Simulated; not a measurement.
Run report: SiNH$_{3}$BrO, molecular dynamics (part 1 of 2)

SiNH$_{3}$BrO, multiplicity 2, computed with UKS BLYP-d3bj/def2-SVP.

The geometry comes from this level: PBE0-D4/def2-TZVP. Figures and captions count atoms from 1; the log counts them from 0 in places.

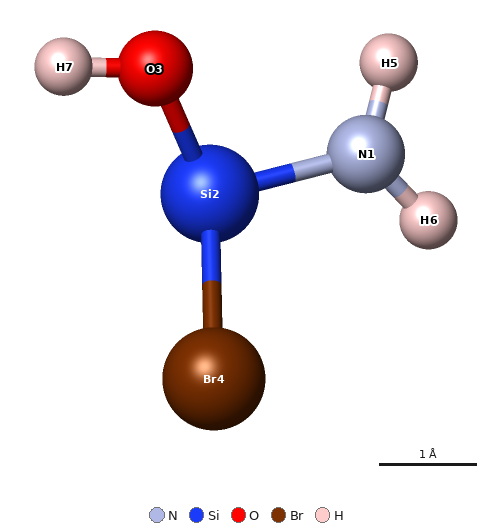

*The structure as given in the input (ball-and-stick view, seen at a tilt; atoms are numbered from 1 in the order of the input).*

Bond lengths as drawn: Br–Si 2.25 Å, H–N 1.01 Å, H–O 0.96 Å, N–Si 1.70 Å and O–Si 1.64 Å.

### Input file
```yaml
crystal:
  periodic: [false, false, false]
  atoms:
    - {symbol: N, position_ang: [-0.457105, 1.090430, -0.258860]}
    - {symbol: Si, position_ang: [0.156315, -0.266008, 0.562279]}
    - {symbol: O, position_ang: [1.247030, -0.909235, -0.485648]}
    - {symbol: Br, position_ang: [-1.579809, -1.631284, 1.006830]}
    - {symbol: H, position_ang: [0.156904, 1.675612, -0.802929]}
    - {symbol: H, position_ang: [-1.272326, 1.577455, 0.073706]}
    - {symbol: H, position_ang: [1.810192, -1.604968, -0.140977]}
basis:
  gaussian: {orbitals: def2-SVP}
magnetization: {spin_polarized: true, initial_magnetization: 1}
hamiltonian: {xc: {name: BLYP}, dispersion: d3bj}
md: {timestep: 0.5 fs, n_steps: 20, ensemble: nve, temperature: 300, initial_velocities: maxwell_boltzmann, seed: 157}
```

Hardware: 4 threads of Arm Neoverse V1, 23 GiB of memory available, shared host.

Run as:
```bash
dft run in.yaml --threads 4 --pin off --events-out ev --progress --plain --max-ram 10444MiB
```

### What the program printed
```
Functional definition: BLYP
  name "BLYP"
  cite "Becke, Phys. Rev. A 38, 3098 (1988) doi:10.1103/PhysRevA.38.3098"
  cite "Lee, Yang & Parr, Phys. Rev. B 37, 785 (1988) doi:10.1103/PhysRevB.37.785"
  parameter beta = 0.0042
  parameter a = 0.04918
  parameter b = 0.132
  parameter c = 0.2533
  parameter d = 0.349
  exchange = b88_x(beta = beta)
  correlation = lyp_c(a = a, b = b, c = c, d = d)
1030 factors; their error is unknown
mean field evaluation 1: about -81484.1741 eV, gradient 6.0e1 eV
mean field evaluation 2: about -81415.0255 eV, gradient 1.3e2 eV
mean field evaluation 4: about -81497.3732 eV, gradient 9.2e0 eV
mean field evaluation 8: about -81497.7321 eV, gradient 2.4e-1 eV
mean field evaluation 16: about -81497.6348 eV, gradient 3.6e-4 eV
mean field -81497.63478606 eV, -2994.9828373067 hartree, gradient 2.5e-5 eV, S^2 0.751319; 0 other end points of the search recorded, 0 dependent functions left out
the calculation of the forces begins
reference -81497.63510535 eV, -2994.9828490405 hartree; 34, 33 occupied and 59, 60 virtual orbitals, 1030 factors
md step     0: t =     0.00 fs  T =   300.0 K  F+E_penalty+E_count = -81498.00278976 eV  E_kin = 0.193890 eV  conserved = -81497.80889976 eV  (31 SCF iters)
these checks for a lower state are left out or cut short: starts, cluster_reference, orbital_swaps, neighbouring_geometries, increment
1030 factors; their error is unknown
mean field -81497.61769772 eV, -2994.9822093220 hartree, gradient 1.2e-5 eV, S^2 0.751320; 0 other end points of the search recorded, 0 dependent functions left out
[... from here on the field's lines of each further geometry are left out, up to the last ...]
md step     1: t =     0.50 fs  T =   274.5 K  F+E_penalty+E_count = -81497.98586851 eV  E_kin = 0.177389 eV  conserved = -81497.80847969 eV  (31 SCF iters)
md step     2: t =     1.00 fs  T =   239.9 K  F+E_penalty+E_count = -81497.96275527 eV  E_kin = 0.155056 eV  conserved = -81497.80769974 eV  (31 SCF iters)
md step     3: t =     1.50 fs  T =   214.2 K  F+E_penalty+E_count = -81497.94557922 eV  E_kin = 0.138458 eV  conserved = -81497.80712145 eV  (32 SCF iters)
md step     4: t =     2.00 fs  T =   210.2 K  F+E_penalty+E_count = -81497.94310994 eV  E_kin = 0.135881 eV  conserved = -81497.80722854 eV  (33 SCF iters)
md step     5: t =     2.50 fs  T =   225.8 K  F+E_penalty+E_count = -81497.95380844 eV  E_kin = 0.145902 eV  conserved = -81497.80790601 eV  (33 SCF iters)
md step     6: t =     3.00 fs  T =   245.8 K  F+E_penalty+E_count = -81497.96744446 eV  E_kin = 0.158864 eV  conserved = -81497.80858045 eV  (32 SCF iters)
md step     7: t =     3.50 fs  T =   254.7 K  F+E_penalty+E_count = -81497.97340299 eV  E_kin = 0.164596 eV  conserved = -81497.80880712 eV  (31 SCF iters)
md step     8: t =     4.00 fs  T =   245.9 K  F+E_penalty+E_count = -81497.96748890 eV  E_kin = 0.158927 eV  conserved = -81497.80856220 eV  (32 SCF iters)
md step     9: t =     4.50 fs  T =   223.8 K  F+E_penalty+E_count = -81497.95272309 eV  E_kin = 0.144635 eV  conserved = -81497.80808809 eV  (32 SCF iters)
md step    10: t =     5.00 fs  T =   198.5 K  F+E_penalty+E_count = -81497.93595931 eV  E_kin = 0.128319 eV  conserved = -81497.80764067 eV  (32 SCF iters)
md step    11: t =     5.50 fs  T =   180.4 K  F+E_penalty+E_count = -81497.92397531 eV  E_kin = 0.116608 eV  conserved = -81497.80736769 eV  (33 SCF iters)
md step    12: t =     6.00 fs  T =   176.0 K  F+E_penalty+E_count = -81497.92103968 eV  E_kin = 0.113731 eV  conserved = -81497.80730821 eV  (33 SCF iters)
md step    13: t =     6.50 fs  T =   186.8 K  F+E_penalty+E_count = -81497.92813904 eV  E_kin = 0.120701 eV  conserved = -81497.80743773 eV  (33 SCF iters)
md step    14: t =     7.00 fs  T =   209.7 K  F+E_penalty+E_count = -81497.94326333 eV  E_kin = 0.135553 eV  conserved = -81497.80770994 eV  (33 SCF iters)
md step    15: t =     7.50 fs  T =   238.4 K  F+E_penalty+E_count = -81497.96213333 eV  E_kin = 0.154060 eV  conserved = -81497.80807318 eV  (32 SCF iters)
md step    16: t =     8.00 fs  T =   264.1 K  F+E_penalty+E_count = -81497.97911705 eV  E_kin = 0.170665 eV  conserved = -81497.80845228 eV  (32 SCF iters)
md step    17: t =     8.50 fs  T =   278.3 K  F+E_penalty+E_count = -81497.98857114 eV  E_kin = 0.179860 eV  conserved = -81497.80871087 eV  (32 SCF iters)
md step    18: t =     9.00 fs  T =   276.0 K  F+E_penalty+E_count = -81497.98705011 eV  E_kin = 0.178389 eV  conserved = -81497.80866091 eV  (31 SCF iters)
md step    19: t =     9.50 fs  T =   259.7 K  F+E_penalty+E_count = -81497.97606085 eV  E_kin = 0.167861 eV  conserved = -81497.80819939 eV  (34 SCF iters)
the calculation of the forces begins
reference -81497.59767133 eV, -2994.9814733656 hartree; 34, 33 occupied and 59, 60 virtual orbitals, 1030 factors
1030 factors; their error is unknown
mean field evaluation 192: about -81497.6911 eV, gradient 2.7e-1 eV
mean field -81497.59735196 eV, -2994.9814616290 hartree, gradient 1.3e-5 eV, S^2 0.751418; 1 other end points of the search recorded, 0 dependent functions left out
the calculation of the forces begins
reference -81497.59767133 eV, -2994.9814733656 hartree; 34, 33 occupied and 59, 60 virtual orbitals, 1030 factors
md step    20: t =    10.00 fs  T =   240.9 K  F+E_penalty+E_count = -81497.96323526 eV  E_kin = 0.155711 eV  conserved = -81497.80752447 eV  (34 SCF iters)
```

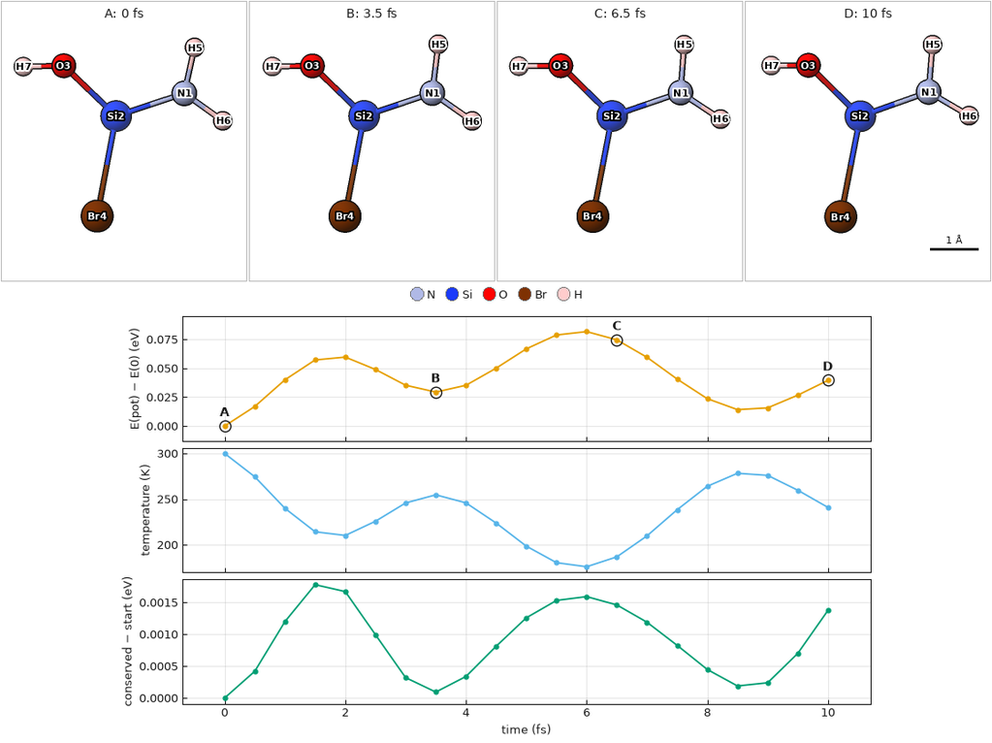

*Frames of the molecular dynamics (ball-and-stick, seen on its broad side) above the curves, on which the letters mark them.*

The trajectory kept here has 21 frames over 10 fs. The temperature starts at 300 K, ranges from 176 to 300 K and averages 228 K over the second half. The potential energy ends 0.040 eV above its first value. The conserved quantity stays within 0.0018 eV. After an unweighted best fit of the last frame on the first, the root-mean-square displacement is 0.10 Å, and H5 has moved furthest (0.16 Å).

```
Total energy: -81497.96355462 eV, -2994.9949193286 hartree
Atom 0 at    -0.436864     1.109742    -0.283884 Å, force     0.317668    -0.687214     0.059727 eV/Å
Atom 1 at     0.165468    -0.255571     0.588617 Å, force    -0.395537     0.295833     0.367576 eV/Å
Atom 2 at     1.236073    -0.898475    -0.520329 Å, force    -0.909434     1.225485    -1.163558 eV/Å
Atom 3 at    -1.586328    -1.641583     1.010236 Å, force    -0.337533    -0.221186     0.115329 eV/Å
Atom 4 at     0.317971     1.610123    -0.731910 Å, force     0.218374     0.639851    -0.448434 eV/Å
Atom 5 at    -1.278678     1.638953    -0.128758 Å, force    -0.459116     0.355537     0.219565 eV/Å
Atom 6 at     1.809842    -1.514498    -0.115173 Å, force     1.565577    -1.608307     0.849795 eV/Å
Dipole moment:     0.291765     0.354259    -0.001975 e Å
```

### Trajectory as extended XYZ (Å, eV, eV/Å), 21 frames, from step=0 to step=20
```
7
Properties=species:S:1:pos:R:3:forces:R:3 step=0 time_fs=0.0 energy=-81498.00279 temperature=300.0
N    -0.4571    1.0904   -0.2589   -0.2235   0.0135  -0.3555
Si    0.1563   -0.2660    0.5623    0.0794   0.1204   1.2897
O     1.2470   -0.9092   -0.4856    0.4367   0.0472  -1.1790
Br   -1.5798   -1.6313    1.0068   -0.5992  -0.4391   0.1382
H     0.1569    1.6756   -0.8029    0.4213   0.4488  -0.3999
H    -1.2723    1.5775    0.0737   -0.5795   0.3662   0.2235
H     1.8102   -1.6050   -0.1410    0.4649  -0.5571   0.2829
7
Properties=species:S:1:pos:R:3:forces:R:3 step=1 time_fs=0.5 energy=-81497.98587 temperature=274.5
N    -0.4562    1.0906   -0.2593   -0.1092   0.1407  -0.4467
Si    0.1570   -0.2657    0.5625    0.0042   0.1350   1.3148
O     1.2455   -0.9085   -0.4858   -0.0716   0.6734  -1.5046
Br   -1.5800   -1.6317    1.0070   -0.5858  -0.4296   0.1367
H     0.1754    1.6686   -0.8013    0.2173   0.3461  -0.2597
H    -1.2770    1.5778    0.0654   -0.4734   0.3505   0.1683
H     1.8009   -1.5898   -0.1435    1.0184  -1.2163   0.5912
7
Properties=species:S:1:pos:R:3:forces:R:3 step=2 time_fs=1.0 energy=-81497.96276 temperature=239.9
N    -0.4552    1.0908   -0.2598   -0.0140   0.3218  -0.5410
Si    0.1578   -0.2653    0.5629   -0.0683   0.1499   1.3383
O     1.2440   -0.9076   -0.4861   -0.4802   1.1707  -1.7764
Br   -1.5802   -1.6321    1.0071   -0.5729  -0.4203   0.1354
H     0.1945    1.6625   -0.8003   -0.0240   0.2202  -0.0962
H    -1.2827    1.5789    0.0574   -0.3100   0.3012   0.0944
H     1.7940   -1.5775   -0.1445    1.4695  -1.7436   0.8456
7
Properties=species:S:1:pos:R:3:forces:R:3 step=3 time_fs=1.5 energy=-81497.94558 temperature=214.2
N    -0.4543    1.0911   -0.2604    0.0557   0.5240  -0.6253
Si    0.1585   -0.2649    0.5633   -0.1383   0.1652   1.3615
O     1.2425   -0.9066   -0.4867   -0.6760   1.4068  -1.9279
Br   -1.5804   -1.6325    1.0072   -0.5609  -0.4113   0.1344
H     0.2134    1.6569   -0.7995   -0.2765   0.0934   0.0682
H    -1.2892    1.5808    0.0497   -0.1094   0.2285   0.0114
H     1.7906   -1.5694   -0.1436    1.7054  -2.0066   0.9777
7
Properties=species:S:1:pos:R:3:forces:R:3 step=4 time_fs=2.0 energy=-81497.94311 temperature=210.2
N    -0.4534    1.0914   -0.2611    0.0990   0.7166  -0.6899
Si    0.1592   -0.2646    0.5639   -0.2055   0.1809   1.3845
O     1.2408   -0.9054   -0.4877   -0.5918   1.3079  -1.9160
Br   -1.5806   -1.6330    1.0074   -0.5498  -0.4026   0.1338
H     0.2318    1.6515   -0.7986   -0.5158  -0.0162   0.2149
H    -1.2960    1.5832    0.0420    0.1054   0.1443  -0.0710
H     1.7913   -1.5661   -0.1403    1.6585  -1.9308   0.9438
7
Properties=species:S:1:pos:R:3:forces:R:3 step=5 time_fs=2.5 energy=-81497.95381 temperature=225.8
N    -0.4524    1.0919   -0.2619    0.1191   0.8752  -0.7294
Si    0.1598   -0.2642    0.5646   -0.2695   0.1967   1.4060
O     1.2390   -0.9040   -0.4889   -0.2440   0.9004  -1.7457
Br   -1.5809   -1.6335    1.0075   -0.5394  -0.3940   0.1336
H     0.2489    1.6461   -0.7972   -0.7224  -0.0965   0.3305
H    -1.3025    1.5860    0.0341    0.3118   0.0605  -0.1447
H     1.7960   -1.5674   -0.1347    1.3443  -1.5422   0.7497
```

The run behind this (7 atoms in its input) took 30 s of wall time on 4 threads of Arm Neoverse V1. The machine was shared with other jobs. The program was a development build.
